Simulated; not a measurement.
TiO2: single-point calculation

The run: single-point calculation of TiO2 (C2/m, 12 atoms in the cell). Method and program: DFT, PBE, dispersion d3bj, plane waves, PAW, no spin polarisation.

The structure derives from a Materials Project entry. Figures and captions count atoms from 1; the log counts them from 0 in places.

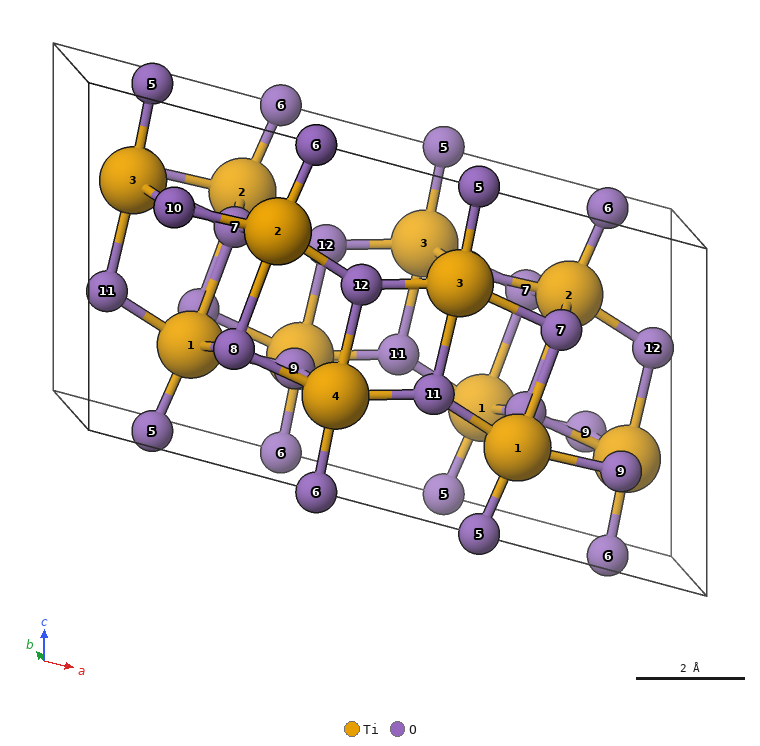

**Figure 1.** The structure as given in the input (ball-and-stick view of the cell 2 times as large as that of the calculation, set on its symmetry axes, seen slightly off an axis; atoms are numbered from 1 in the order of the input).

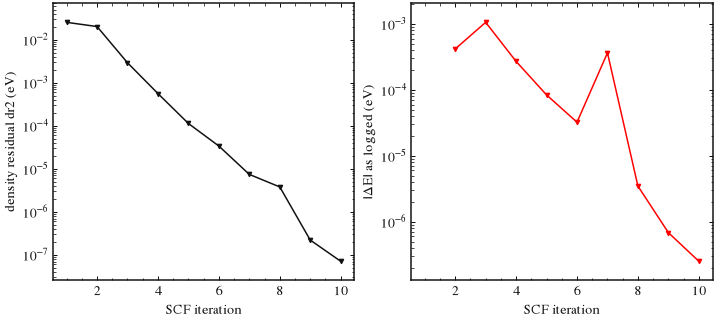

**Figure 2.** Convergence of the self-consistent field: density residual dr2 and size of the energy change against the SCF iteration. The residual falls at every step.

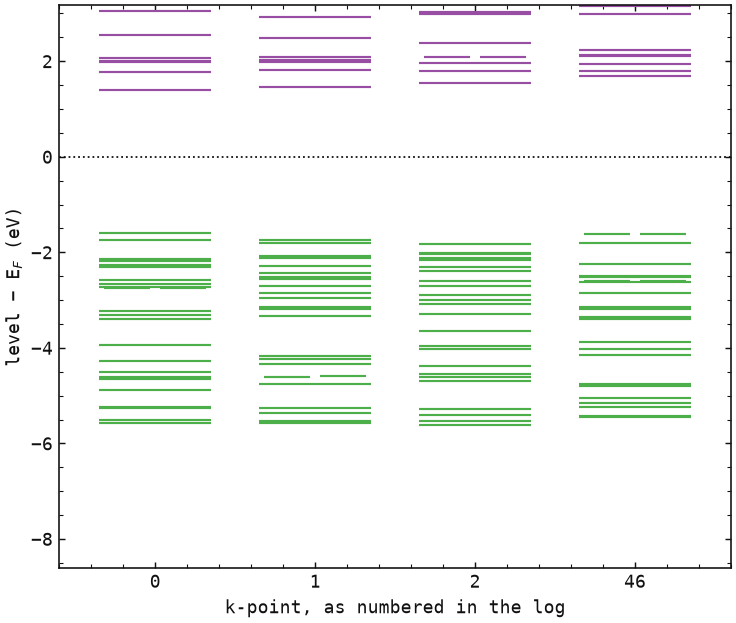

**Figure 3.** Kohn–Sham levels near the Fermi level (dotted) at the few k-points that the log prints; levels within 0.02 eV of each other stand side by side. Among these points the highest filled and lowest empty levels are 3.01 eV apart; the gap on the full mesh, 2.82 eV, has an edge at a point that isn't printed.

The input and output of the run follow.

The input
```yaml
crystal:
  lattice:
    - [6.1026682919, -1.867727255, 0.0199666521]
    - [6.1026682919, 1.867727255, 0.0199666521]
    - [-1.9493683248, 0.0, 6.294899681]
  atoms:
    - { symbol: Ti, position: [0.6938302289, 0.6938302289, 0.2815563164] }
    - { symbol: Ti, position: [0.3061697711, 0.3061697711, 0.7184436836] }
    - { symbol: Ti, position: [0.6005986737, 0.6005986737, 0.7099580753] }
    - { symbol: Ti, position: [0.3994013263, 0.3994013263, 0.2900419247] }
    - { symbol: O, position: [0.631706629, 0.631706629, 0.0031354752] }
    - { symbol: O, position: [0.368293371, 0.368293371, 0.9968645248] }
    - { symbol: O, position: [0.7647399424, 0.7647399424, 0.65399579] }
    - { symbol: O, position: [0.2352600576, 0.2352600576, 0.34600421] }
    - { symbol: O, position: [0.8614869058, 0.8614869058, 0.2931209772] }
    - { symbol: O, position: [0.1385130942, 0.1385130942, 0.7068790228] }
    - { symbol: O, position: [0.5583208486, 0.5583208486, 0.3703799645] }
    - { symbol: O, position: [0.4416791514, 0.4416791514, 0.6296200355] }
basis:
  ecutwfc: 420
kpoints:
  mp_grid: { grid: [6, 6, 4] }
hamiltonian:
  xc: pbe
  dispersion: d3bj
scf:
  occupations: { method: gaussian, width: 0.02 }
  mixing: { algorithm: msr1, beta: 0.05 }
output:
  forces: true
  eigenvalues: true
  stress: true
```

Launch command:
```bash
dft run input.yaml --threads 2 --pin off --max-ram 5120MiB --backend cpu --events-out ev --progress --plain --runs-dir out
```

Log
```
Engine: dft, aarch64-unknown-linux-gnu
Pseudopotentials: kind: paw
Pseudopotential: Ti, paw, valence charge 12, recommended cutoff 420 eV (normal), Ti.paw
Pseudopotential: O, paw, valence charge 6, recommended cutoff 420 eV (normal), O.paw
Functional definition: PBE
  parameter kappa = 0.804
  parameter beta = 0.06672455060314922
  exchange = pbe_x(kappa = kappa, mu = beta*pi^2/3)
  correlation = pbe_c(beta = beta)
Crystal: 12 atoms, lattice volume = 143.645 Å³
Basis set: ecut = 420 eV, 2809 PW (Γ), exchange–correlation on 90×90×90 points (8 copies of the dense FFT grid, shifted against one another)
Bands: 60, of which v1, the nominal top of the filled ones, is band 48 counted from 1 (47 counted from 0)
Symmetry: 4 space group operations
Space group: C2/m (ITA 12), of the structure as read, at distance tolerance 5.2e-5 Å
k-points: 47 of 144
Non-local potential: Ti, projectors of the file, l = 0: 3, l = 1: 2, l = 2: 3, l = 3: 1
Non-local potential: O, projectors of the file, l = 0: 2, l = 1: 2, l = 2: 1
PAW form: soft (Blöchl's): semilocal exchange-correlation on the pseudo side does not see the compensation charge
PAW one-centre angular grid: Ti, 590 points (default); XC on 64 Gauss nodes
PAW one-centre angular grid: O, 110 points (default); XC on 64 Gauss nodes
Initial density: superposition of atomic densities (neutral atoms: chi_scale 0, normalization atom), corrected by the library's trained network
Initial wavefunctions: pseudopotential atomic-orbital guess
Functional: x = pbe(κ = 0.804, μ = 0.2195149727645171), c = pbe(β = 0.06672455060314922)
SCF iter   1: F=—  HF=-14557.624547 eV  |F-HF|=—  |Δ(HF+E_count)|=         —  Δρ=4.62e-3  dr2=2.53e-2  ethr=1.77e-3  ⟨swp⟩=5.0  Hψ=10538  notcnv=0
preconditioner: auto → Resta (q_TF=auto, 2.551 Å⁻¹)  ε∞=7.5  [insulator: Δε(μ)=2.766 eV  Ē_g=9.744 eV  σ=0.020 eV  W_gap=1.00  n_scr=44 (ndim 8)  ℏωp=24.8 eV  f_vac=0.126  D(μ)=0.00/eV (n_scr^D=0)  ε∞_Penn≈7.5]
SCF iter   2: F=—  HF=-14557.624129 eV  |F-HF|=—  |Δ(HF+E_count)|=   4.18e-4  Δρ=4.22e-3  dr2=2.02e-2  ethr=2.64e-5  ⟨swp⟩=1.9  Hψ=3397  notcnv=0  defer=110
SCF iter   3: F=—  HF=-14557.623066 eV  |F-HF|=—  |Δ(HF+E_count)|=   1.06e-3  Δρ=1.79e-3  dr2=2.91e-3  ethr=2.10e-5  ⟨swp⟩=2.0  Hψ=4014  notcnv=0  defer=15
automatic band count: iteration 3 solves 57 bands in place of 60: the levels show a gap, and the empty bands left out lie too high to hold charge; the band table lists the bands solved (type scf.n_extra_bands for more)
SCF iter   4: F=—  HF=-14557.623337 eV  |F-HF|=—  |Δ(HF+E_count)|=   2.71e-4  Δρ=6.14e-4  dr2=5.60e-4  ethr=3.03e-6  ⟨swp⟩=2.4  Hψ=4320  notcnv=0  defer=15
SCF iter   5: F=—  HF=-14557.623421 eV  |F-HF|=—  |Δ(HF+E_count)|=   8.40e-5  Δρ=2.45e-4  dr2=1.13e-4  ethr=5.83e-7  ⟨swp⟩=2.0  Hψ=3667  notcnv=0  defer=15
SCF iter   6: F=—  HF=-14557.623454 eV  |F-HF|=—  |Δ(HF+E_count)|=   3.24e-5  Δρ=1.29e-4  dr2=3.38e-5  ethr=1.18e-7  ⟨swp⟩=2.2  Hψ=3457  notcnv=0  defer=15
SCF iter   7: F=—  HF=-14557.623819 eV  |F-HF|=—  |Δ(HF+E_count)|=   3.65e-4  Δρ=6.42e-5  dr2=7.41e-6  ethr=3.52e-8  ⟨swp⟩=2.0  Hψ=4247  notcnv=0  defer=27
SCF iter   8: F=—  HF=-14557.623822 eV  |F-HF|=—  |Δ(HF+E_count)|=   3.48e-6  Δρ=5.06e-5  dr2=3.79e-6  ethr=7.72e-9  ⟨swp⟩=2.0  Hψ=4018  notcnv=0  defer=27
SCF iter   9: F=—  HF=-14557.623823 eV  |F-HF|=—  |Δ(HF+E_count)|=   6.85e-7  Δρ=1.01e-5  dr2=2.21e-7  ethr=3.95e-9  ⟨swp⟩=2.0  Hψ=3698  notcnv=0  defer=27
SCF iter  10: F=-14557.623823 eV  HF=-14557.623823 eV  |F-HF|=5.33e-9  |Δ(HF+E_count)|=   2.52e-7  Δρ=5.42e-6  dr2=7.11e-8  ethr=1.04e-10  ⟨swp⟩=9.4  Hψ=10357  notcnv=0
SCF 1 converged in 10 iterations: F = -14557.623823 eV  dr2 = 7.11e-8
  greatest PAW one-centre occupation: 0.999 electrons in one spin orbital (limit 2), on the Ti atom at site 3 (counted from 0), in its partial waves of l = 0
SCF converged after 10 iterations
Free energy (F): -14557.623823 eV
Harris-Foulkes:  -14557.623823 eV  (|F-HF|=5.33e-9)
Internal energy: -14557.623823 eV  (E = F + TS)
E sigma→0 (E₀):  -14557.623823 eV
Fermi energy:    7.817079 eV
--- Per-component energies (eV) ---
  E_band       = -972.987840
  E_kinetic    = 2493.942726
  E_local      = -7892.399500  (includes V_loc(G=0)·N_el)
  E_nonlocal   = 394.611440
  E_hartree    = 3115.556475
  E_xc         = -984.527264
  E_vxc        = -1246.627079  (∫ρ·V_xc dr)
  E_paw        = -5445.296672  (= ΣΔE_a)
  E_vpaw       = -953.646119  (= ΣTr[D̂ρ^β])
  E_aug_tail   = 0.020111  (compensation charges beyond the density's cutoff)
  E_ewald      = -6236.961075
  E_disp       = -2.570064  (pairwise vdW)
  E_smearing   = -0.000000  (= −TS)
  E_closure    = -0.000000  (closes the sum)
  Σ components = -14557.623823   (vs F -14557.623823, Δ=0.00e0)
--- Forces (eV/Å), atoms counted from 1 ---
  atom   1  Ti     0.00106780     0.00000000    -0.00393640
  atom   2  Ti    -0.00106780     0.00000000     0.00393640
  atom   3  Ti     0.00424873     0.00000000    -0.00020964
  atom   4  Ti    -0.00424873     0.00000000     0.00020964
  atom   5  O     -0.00479008     0.00000000     0.00900149
  atom   6  O      0.00479008     0.00000000    -0.00900149
  atom   7  O     -0.00209870     0.00000000     0.00663125
  atom   8  O      0.00209870     0.00000000    -0.00663125
  atom   9  O      0.00445302     0.00000000     0.00243459
  atom  10  O     -0.00445302     0.00000000    -0.00243459
  atom  11  O     -0.00189259     0.00000000     0.00114317
  atom  12  O      0.00189259     0.00000000    -0.00114317
  max |Σ_I F_I| component: 1.08e-18 eV/Å
--- Stress (GPa, compression-positive) ---
        0.026195       0.000000      -0.006112
        0.000000      -0.001153       0.000000
       -0.006112       0.000000      -0.046006
  P = ⅓ Tr σ = -0.0070 GPa (-0.070 kbar)
--- Band table (eV; the first three rows and the last of 47) ---
  k-point 0: bands = ["-49.6260", "-49.6135", "-49.5096", "-49.5033", "-26.0663", "-26.0109", "-25.9815", "-25.9020", "-25.8471", "-25.8459", "-25.8363", "-25.8064", "-25.7456", "-25.7394", "-25.7325", "-25.7226", "-11.0304", "-10.3226", "-9.9207", "-9.7712", "-9.7193", "-9.6339", "-9.3737", "-9.2793", "2.2405", "2.2975", "2.5570", "2.5837", "2.9368", "3.1655", "3.2141", "3.3203", "3.5500", "3.8835", "4.4230", "4.4980", "4.5811", "5.0616", "5.0712", "5.0868", "5.1528", "5.2451", "5.5161", "5.5413", "5.6397", "5.6800", "6.0721", "6.2161", "9.2248", "9.5908", "9.8055", "9.8316", "9.8744", "10.3568", "10.8607", "11.0319", "11.1629"]
  k-point 1: bands = ["-49.6257", "-49.6137", "-49.5098", "-49.5032", "-26.0630", "-26.0115", "-25.9641", "-25.9025", "-25.8483", "-25.8444", "-25.8409", "-25.8226", "-25.7475", "-25.7406", "-25.7304", "-25.7218", "-10.9816", "-10.3449", "-9.9674", "-9.7723", "-9.6943", "-9.6305", "-9.3962", "-9.2692", "2.2369", "2.2893", "2.4580", "2.5493", "3.0558", "3.2129", "3.2290", "3.4748", "3.5886", "3.6549", "4.4781", "4.6391", "4.6698", "4.8670", "4.9675", "5.1197", "5.2556", "5.3093", "5.3900", "5.5320", "5.6928", "5.7493", "6.0057", "6.0671", "9.2800", "9.6296", "9.8025", "9.8354", "9.9108", "10.2961", "10.7532", "11.0107", "11.0691"]
  k-point 2: bands = ["-49.6254", "-49.6139", "-49.5100", "-49.5030", "-26.0626", "-26.0116", "-25.9156", "-25.9009", "-25.8962", "-25.8489", "-25.8434", "-25.8187", "-25.7489", "-25.7417", "-25.7286", "-25.7210", "-10.9265", "-10.3734", "-10.0027", "-9.7803", "-9.6766", "-9.6272", "-9.4157", "-9.2594", "2.2008", "2.2820", "2.4065", "2.5417", "3.1185", "3.2116", "3.2703", "3.4391", "3.7958", "3.8612", "4.1672", "4.5266", "4.7256", "4.8184", "4.9283", "5.1090", "5.2124", "5.4342", "5.5049", "5.6486", "5.7066", "5.7715", "5.8103", "5.9889", "9.3572", "9.6144", "9.7833", "9.8996", "9.9158", "10.2038", "10.8154", "10.8386", "11.0497"]
  k-point 46: bands = ["-49.6245", "-49.6140", "-49.5104", "-49.5035", "-26.0302", "-25.9600", "-25.9280", "-25.9017", "-25.8699", "-25.8531", "-25.8434", "-25.8419", "-25.7861", "-25.7685", "-25.7410", "-25.7189", "-10.7168", "-10.4312", "-9.9311", "-9.8950", "-9.7885", "-9.6290", "-9.3511", "-9.3433", "2.3614", "2.3887", "2.5852", "2.6689", "2.7714", "3.0091", "3.0658", "3.6614", "3.7924", "3.9341", "4.4133", "4.4698", "4.6207", "4.6754", "4.9632", "5.1862", "5.2124", "5.2166", "5.2956", "5.3208", "5.5715", "6.0162", "6.1916", "6.1936", "9.5052", "9.6062", "9.7560", "9.9174", "9.9454", "10.0584", "10.8006", "10.9815", "11.0991"]
```

Results in brief

| quantity | value |
| --- | --- |
| outcome | converged |
| space group (tolerance 0.01 Å) | C2/m (12) |
| electrons treated | 96 |
| free energy | −14557.6238 eV |
| Fermi energy | 7.817 eV |
| gap on the k-point mesh | 2.82 eV |
| pressure | −0.01 GPa |
| largest force (length of the vector) | 0.010 eV/Å |
| hardware | 2 threads of Arm Neoverse V1, 24 GiB of memory available, shared host |
| wall time | 13 s (CPU time 27 s) |
| peak memory | 0.58 GiB |

Remarks

Settings chosen away from the usual ones: scf.mixing.algorithm set to msr1; scf.mixing.beta set to 0.05.
